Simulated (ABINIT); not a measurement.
# CdSe: electron bands

CdSe (space group F4̄3m, No. 216); a = 6.141 Å. The bands below were computed with LDA in ABINIT (a plane-wave cutoff of 1306 eV). Dots are the computed points. Zero is the top of the valence band.

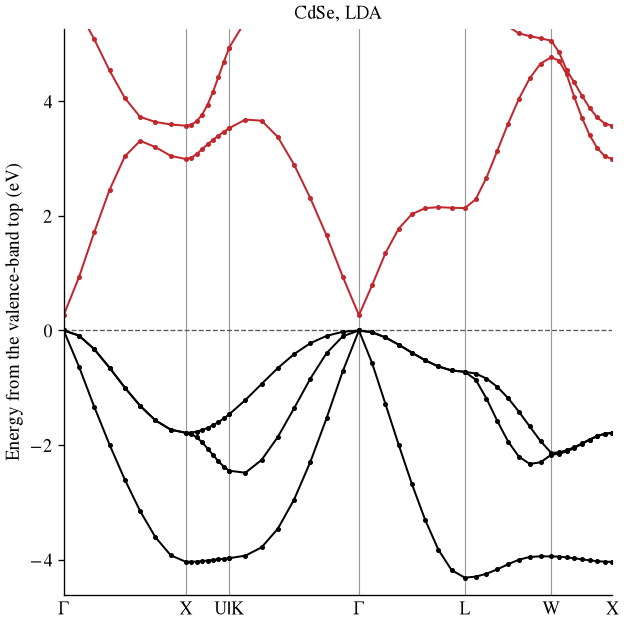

**Where on the path is the highest filled state?** At Γ.

**Where does the lowest empty state lie?** At Γ.

**Is the gap on this path direct, and how large is it?** Direct, 0.27 eV.

LDA as a rule gives too small a gap, so the measured one is probably larger. Spin–orbit coupling isn't included.

Measured cost of this study's runs, whether or not they are used above (ABINIT, LDA, CdSe, 2 atoms, cutoff 48 Ha), all on 8 MPI ranks of Arm Neoverse V2, shared host:

| run | k-mesh | wall time |
| --- | --- | --- |
| SCF | 6×6×6 | 21 s |
| bands | – | 25 s |

Each time is that of one step. Some steps read the files of earlier runs, which need not all be listed here.
